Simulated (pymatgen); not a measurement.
# NiSb₂ seen with X-rays and with neutrons

NiSb₂, orthorhombic, space group Pnnm (No. 58); a = 5.182 Å, b = 6.317 Å and c = 3.840 Å. Both patterns were computed from this one structure by kinematic theory, for Mo Kα radiation (0.7107 Å) and neutrons of 1.494 Å (nuclear scattering alone). The axis d doesn’t depend on the wavelength, so lines of the same planes stand at the same place.

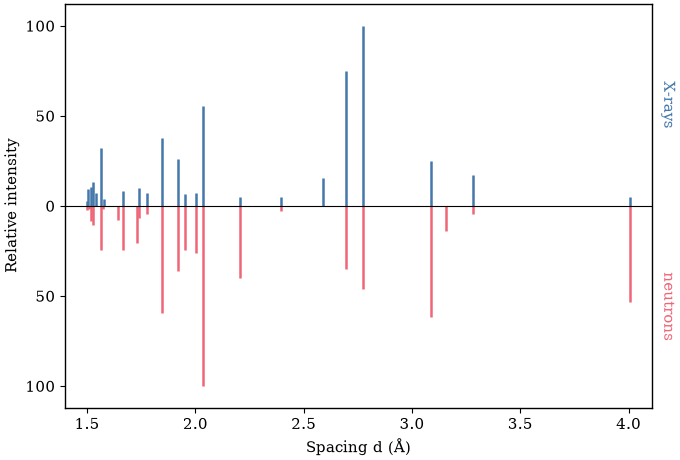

In the range that both cover, (111) (d = 2.772 Å) is the strongest line with X-rays and (211) (d = 2.034 Å) with neutrons. (110) goes from 5 % with X-rays to 53 % with neutrons. (111) goes from 100 % with X-rays to 46 % with neutrons. X-rays scatter from electrons, so Sb with 51 of them outweighs Ni with 28, and the atoms' scattering falls off towards small d. Neutrons scatter from nuclei, without such a fall-off, and with scattering lengths that have nothing to do with the number of electrons: 5.6 fm for Sb and 10.3 fm for Ni. The X-ray pattern was computed with the atoms at rest, the neutron pattern with B factors of 0.3 to 0.4 Å². Both patterns are scaled to their strongest line in the range shown, and some weak lines are left out.

Wall times of the underlying runs (pymatgen, NiSb2), all on 1 thread of Arm Neoverse V2, shared host:

| run | wall time |
| --- | --- |
| X-ray powder pattern | 1.3 s |
| neutron powder pattern | 1.3 s |
